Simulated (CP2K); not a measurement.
**HF/STO-3G run of H2O2 (hydrogen peroxide)**

What is the energy change on altering one bond length of H2O2 (hydrogen peroxide) at HF/STO-3G? 

Program for the calculation: CP2K 2026.2.

4 further runs of the same task are left out: 3 that didn't finish, 1 set aside as unsound or not needed.

**What is known from experiment.**

Hydrogen peroxide is a twisted chain in which a single O–O bond joins two hydroxyl groups turned out of a common plane. In the gas the O–O bond is 1.4518 ± 0.0006 Å long and the O–H bond 0.962 ± 0.001 Å, with an H–O–O angle of 100.0 ± 0.1° and a dihedral angle of 113.7 ± 0.2° [2]. These are equilibrium parameters, fitted to the rotational constants of HOOH, HOOD and DOOD after coupled-cluster corrections for vibration [2]. They can be compared directly with a computed minimum, though they are not wholly independent of theory.

The measured rotational constants describe the vibrating molecule. For the ground state of HOOH, A, B and C are 301730.35, 26168.41 and 25158.11 MHz, and for DOOD 165084.51, 23328.73 and 22018.50 MHz, all quoted from earlier work [2]. Vibrational averaging places them below the constants of the static equilibrium structure, so a calculation at the minimum should give larger ones.

The two hydroxyl groups can also tunnel through the trans barrier between mirror-image forms, which splits the ground state. In HOOD, studied by submillimetre and far-infrared spectroscopy in a flowing gas of mixed isotopologues at room temperature, the splitting is 173461.54 ± 0.02 MHz [2], or roughly 6 cm⁻¹. The fit includes interaction between the two sublevels and gives each its own constants: A, B and C are 212836.71, 24848.38 and 23397.99 MHz in the lower, and 212665.34, 24812.97 and 23447.92 MHz in the upper, with fit uncertainties below 0.1 MHz [2]. A static calculation has no such splitting; it appears only when the torsional motion is solved on the potential. It also depends strongly on isotope, and in HOOH is roughly twice as large.

The infrared bands belong to H₂O₂ in ices and are doubtful as frequencies of the free molecule. After electron-irradiated water ice had been warmed to 170 K and most of the water had sublimed, the residue showed the asymmetric bend at 1389 cm⁻¹, the symmetric bend at 1454 cm⁻¹ and their combination at 2848 cm⁻¹ [3]. In the crystalline water ice at 12 K the combination band lay at 2851 ± 2 cm⁻¹ and was about 45 cm⁻¹ wide [3]. Hydrogen bonding stiffens the bends, the asymmetric one most, and so puts them well above their gas-phase positions. H₂¹⁸O₂, formed at 10 K in an ice grown from acetylene, ¹⁸O₂ and hydrogen atoms, absorbed at 832 and 1384 cm⁻¹ in reflection–absorption spectra [1]; the lower band is probably the O–O stretch.

Sources

[1] "Formation of complex molecules in translucent clouds: Acetaldehyde, vinyl alcohol, ketene, and ethanol via nonenergetic processing of C2H2 ice" (2020, arXiv:2002.06971)
[2] "Accidental Interaction in the Torsional Spectrum of Singly Deuterated Hydrogen Peroxide HOOD" (2021, arXiv:2105.09186)
[3] "Formation of Hydrogen, Oxygen, and Hydrogen Peroxide in Electron Irradiated Crystalline Water Ice" (2005, arXiv:astro-ph/0511548)

The runs below aren't set against these values.

## 1. Starting point

The species is H2O2 (4 atoms), meant as a singlet with charge 0. SMILES: `OO`. The shape is that of a PBE0-D4/def2-TZVP optimisation.

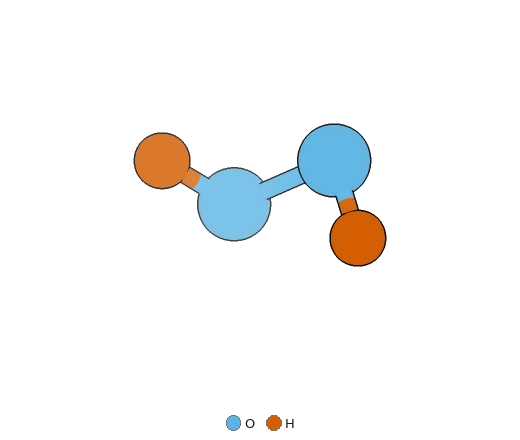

The structure, seen from a chosen angle (oxygen blue, hydrogen orange).

## 2. The energy at HF/STO-3G

Contents of molecule.xyz:

```xyz
4

O     -0.486800    -0.581100     0.030600
O      0.048300     0.728400     0.206900
H      0.186400    -1.117000     0.467400
H      0.252100     0.969800    -0.704900
```

Contents of gas.inp:

```
&GLOBAL
    PROJECT gas
    RUN_TYPE ENERGY
    PRINT_LEVEL MEDIUM
&END GLOBAL

&FORCE_EVAL
    METHOD QS
    &DFT
        BASIS_SET_FILE_NAME ./sto_3g.basis
        POTENTIAL_FILE_NAME POTENTIAL
        CHARGE 0
        MULTIPLICITY 1
        &QS
            METHOD GAPW
            EPS_DEFAULT 1.0E-10
        &END QS
        &MGRID
            CUTOFF 280
            REL_CUTOFF 50
            NGRIDS 4
        &END MGRID
        &POISSON
            PERIODIC NONE
            POISSON_SOLVER MULTIPOLE
        &END POISSON
        &SCF
            SCF_GUESS ATOMIC
            EPS_SCF 1.0E-07
            MAX_SCF 100
            ADDED_MOS 5
            &DIAGONALIZATION
                ALGORITHM STANDARD
            &END DIAGONALIZATION
            &MIXING
                METHOD DIRECT_P_MIXING
                ALPHA 0.4
            &END MIXING
        &END SCF
        &XC
            &XC_FUNCTIONAL NONE
            &END XC_FUNCTIONAL
            &HF
                FRACTION 1
                &SCREENING
                    EPS_SCHWARZ 1.0E-10
                    SCREEN_ON_INITIAL_P F
                &END SCREENING
                &INTERACTION_POTENTIAL
                    POTENTIAL_TYPE COULOMB
                &END INTERACTION_POTENTIAL
                &MEMORY
                    MAX_MEMORY 1050
                &END MEMORY
            &END HF
        &END XC
        &PRINT
            &MOMENTS
                PERIODIC F
                REFERENCE COM
                MAX_MOMENT 1
            &END MOMENTS
            &MO ON
                ENERGIES T
                OCCUPATION_NUMBERS T
                NDIGITS 6
                &EACH
                    QS_SCF 0
                &END EACH
                ADD_LAST NUMERIC
            &END MO
            &LOWDIN ON
            &END LOWDIN
            &HIRSHFELD OFF
            &END HIRSHFELD
        &END PRINT
    &END DFT
    &SUBSYS
        &CELL
            ABC [angstrom] 7.7 9.1 8.2
            PERIODIC NONE
        &END CELL
        &TOPOLOGY
            COORD_FILE_NAME molecule.xyz
            COORD_FILE_FORMAT XYZ
            &CENTER_COORDINATES
            &END CENTER_COORDINATES
        &END TOPOLOGY
        &KIND O
            BASIS_SET STO-3G
            POTENTIAL ALL
            LEBEDEV_GRID 194
            RADIAL_GRID 100
        &END KIND
        &KIND H
            BASIS_SET STO-3G
            POTENTIAL ALL
            LEBEDEV_GRID 194
            RADIAL_GRID 100
        &END KIND
    &END SUBSYS
&END FORCE_EVAL
```

On the command line:

```
OMP_NUM_THREADS=1 cp2k.psmp -i gas.inp > gas.out 2>&1
```

What it wrote:

```text
CP2K| version string:                                       CP2K version 2026.2
[...]
 GLOBAL| Method name                                                        CP2K
[...]
 GLOBAL| Run type                                                         ENERGY
[...]
 *** WARNING in qs_environment.F:2210 :: More added MOs requested than     ***
 *** available. The full set of unoccupied MOs will be used. Use           ***
 *** 'ADDED_MOS -1' to always use all available MOs and to get rid of this ***
[...]
 DFT| Spin restricted Kohn-Sham (RKS) calculation                            RKS
 DFT| Multiplicity                                                             1
[...]
 DFT| Charge                                                                   0
[...]
 QS| Method:                                                                GAPW
[...]
 QS| Density cutoff [a.u.]:                                                140.0
[...]
 QS| Relative density cutoff [a.u.]:                                        25.0
[...]
                             - Atoms:                                          4
[...]
                             - Spherical basis functions:                     12
[...]
 Number of electrons:                                                         18
[...]
     1 P_Mix/Diag. 0.40E+00    0.2     0.65078615      -148.2680613055 -1.48E+02
[...]
    16 DIIS/Diag.  0.44E-07    0.1     0.00000003      -148.7594743179  2.84E-14
  *** SCF run converged in    16 steps ***
[...]
  Overlap energy of the core charge distribution:               0.00000008864928
  Self energy of the core charge distribution:               -148.64118837347587
  Core Hamiltonian energy:                                    -10.34247504132694
  Hartree energy:                                              40.30563759927960
  Exchange-correlation energy:                                  0.00000000000000
  Hartree-Fock Exchange energy:                               -17.33709507365283
[...]
                     Mulliken Population Analysis
 #  Atom  Element  Kind  Atomic population                           Net charge
       1     O        1          8.202156                             -0.202156
       2     O        1          8.202147                             -0.202147
       3     H        2          0.797804                              0.202196
       4     H        2          0.797893                              0.202107
 # Total charge                             18.000000                  0.000000
[...]
  Dipole moment [Debye]
    X=  0.1320192E+01 Y= -0.4437706E+00 Z= -0.7147801E+00  Total=      1.5654873
 ENERGY| Total FORCE_EVAL ( QS ) energy [hartree]           -148.759474317916840
[...]
```

It took 2.3 s on 1 thread of Arm Neoverse V2, shared host; peak memory 0.37 GiB.

## 3. The distorted shape

Contents of molecule.xyz:

```xyz
4

O     -1.025388    -0.152357    -0.318858
O     -0.490288     1.157143    -0.142558
H      0.186400    -1.117000     0.467400
H     -0.286488     1.398543    -1.054358
```

Contents of gas.inp:

```
&GLOBAL
  PROJECT gas
  RUN_TYPE ENERGY
  PRINT_LEVEL MEDIUM
&END GLOBAL

&FORCE_EVAL
  METHOD QUICKSTEP
  &DFT
    BASIS_SET_FILE_NAME ./sto_3g.basis
    POTENTIAL_FILE_NAME POTENTIAL
    CHARGE 0
    MULTIPLICITY 1
    &QS
      METHOD GAPW
      EPS_DEFAULT 1.0E-10
    &END QS
    &MGRID
      CUTOFF 280
      REL_CUTOFF 50
      NGRIDS 4
    &END MGRID
    &POISSON
      PERIODIC NONE
      POISSON_SOLVER MULTIPOLE
    &END POISSON
    &SCF
      SCF_GUESS ATOMIC
      EPS_SCF 1.0E-07
      MAX_SCF 80
      ADDED_MOS 3
      &DIAGONALIZATION
        ALGORITHM STANDARD
      &END DIAGONALIZATION
      &MIXING
        METHOD DIRECT_P_MIXING
        ALPHA 0.4
      &END MIXING
    &END SCF
    &XC
      &XC_FUNCTIONAL NONE
      &END XC_FUNCTIONAL
      &HF
        FRACTION 1
        &SCREENING
          EPS_SCHWARZ 1.0E-10
          SCREEN_ON_INITIAL_P F
        &END SCREENING
        &INTERACTION_POTENTIAL
          POTENTIAL_TYPE COULOMB
        &END INTERACTION_POTENTIAL
        &MEMORY
          MAX_MEMORY 1050
        &END MEMORY
      &END HF
    &END XC
    &PRINT
      &MOMENTS
        PERIODIC F
        REFERENCE COM
        MAX_MOMENT 1
      &END MOMENTS
      &MO ON
        ENERGIES T
        OCCUPATION_NUMBERS T
        NDIGITS 6
        &EACH
          QS_SCF 0
        &END EACH
        ADD_LAST NUMERIC
      &END MO
      &LOWDIN ON
      &END LOWDIN
      &HIRSHFELD OFF
      &END HIRSHFELD
    &END PRINT
  &END DFT
  &SUBSYS
    &CELL
      ABC [angstrom] 8.2 9.5 8.5
      PERIODIC NONE
    &END CELL
    &TOPOLOGY
      COORD_FILE_NAME molecule.xyz
      COORD_FILE_FORMAT XYZ
      &CENTER_COORDINATES
      &END CENTER_COORDINATES
    &END TOPOLOGY
    &KIND O
      BASIS_SET STO-3G
      POTENTIAL ALL
      LEBEDEV_GRID 194
      RADIAL_GRID 100
    &END KIND
    &KIND H
      BASIS_SET STO-3G
      POTENTIAL ALL
      LEBEDEV_GRID 194
      RADIAL_GRID 100
    &END KIND
  &END SUBSYS
&END FORCE_EVAL
```

On the command line:

```
OMP_NUM_THREADS=1 cp2k.psmp gas.inp > gas.out
```

What it wrote:

```text
CP2K| version string:                                       CP2K version 2026.2
[...]
 GLOBAL| Method name                                                        CP2K
[...]
 GLOBAL| Run type                                                         ENERGY
[...]
 DFT| Spin restricted Kohn-Sham (RKS) calculation                            RKS
 DFT| Multiplicity                                                             1
[...]
 DFT| Charge                                                                   0
[...]
 QS| Method:                                                                GAPW
[...]
 QS| Density cutoff [a.u.]:                                                140.0
[...]
 QS| Relative density cutoff [a.u.]:                                        25.0
[...]
                             - Atoms:                                          4
[...]
                             - Spherical basis functions:                     12
[...]
 Number of electrons:                                                         18
[...]
     1 P_Mix/Diag. 0.40E+00    0.2     0.64377172      -147.8480735019 -1.48E+02
[...]
    27 DIIS/Diag.  0.29E-06    0.1     0.00000009      -148.5657463005 -5.68E-14
  *** SCF run converged in    27 steps ***
[...]
  Overlap energy of the core charge distribution:               0.00000004432218
  Self energy of the core charge distribution:               -148.64118837347587
  Core Hamiltonian energy:                                    -10.60325650194978
  Hartree energy:                                              40.64869124414298
  Exchange-correlation energy:                                  0.00000000000000
  Hartree-Fock Exchange energy:                               -17.09739630347014
[...]
                     Mulliken Population Analysis
 #  Atom  Element  Kind  Atomic population                           Net charge
       1     O        1          8.046617                             -0.046617
       2     O        1          8.198944                             -0.198944
       3     H        2          0.959941                              0.040059
       4     H        2          0.794498                              0.205502
 # Total charge                             18.000000                 -0.000000
[...]
  Dipole moment [Debye]
    X=  0.8884534E+00 Y= -0.3734890E-01 Z= -0.1018895E+01  Total=      1.3523651
 ENERGY| Total FORCE_EVAL ( QS ) energy [hartree]           -148.565746300494652
[...]
```

It took 4.2 s on 1 thread of Arm Neoverse V2, shared host; peak memory 0.4 GiB.

## 4. What came out

At HF/STO-3G:

```
                                                         quantity          value
                                        first shape: total energy  -148.75947 Eh
                                       first shape: dipole moment         1.57 D
                                         first shape: HOMO energy       -9.92 eV
                                         first shape: LUMO energy       13.15 eV
                                       first shape: HOMO–LUMO gap       23.07 eV
                                    distorted shape: total energy  -148.56575 Eh
                                   distorted shape: dipole moment         1.35 D
                                     distorted shape: HOMO energy       -8.26 eV
                                     distorted shape: LUMO energy        4.72 eV
                                   distorted shape: HOMO–LUMO gap       12.98 eV
energy change with the O1–H3 bond stretched from 0.965 to 1.737 Å       5.272 eV
```

In words: With the O1–H3 bond stretched from 0.965 to 1.737 Å the energy rises by 5.27 eV (509 kJ/mol). The first shape isn't relaxed at this level, so the change isn't measured from a minimum. A restricted reference can't describe the breaking bond well at this length. The minimal basis adds a large error of its own.
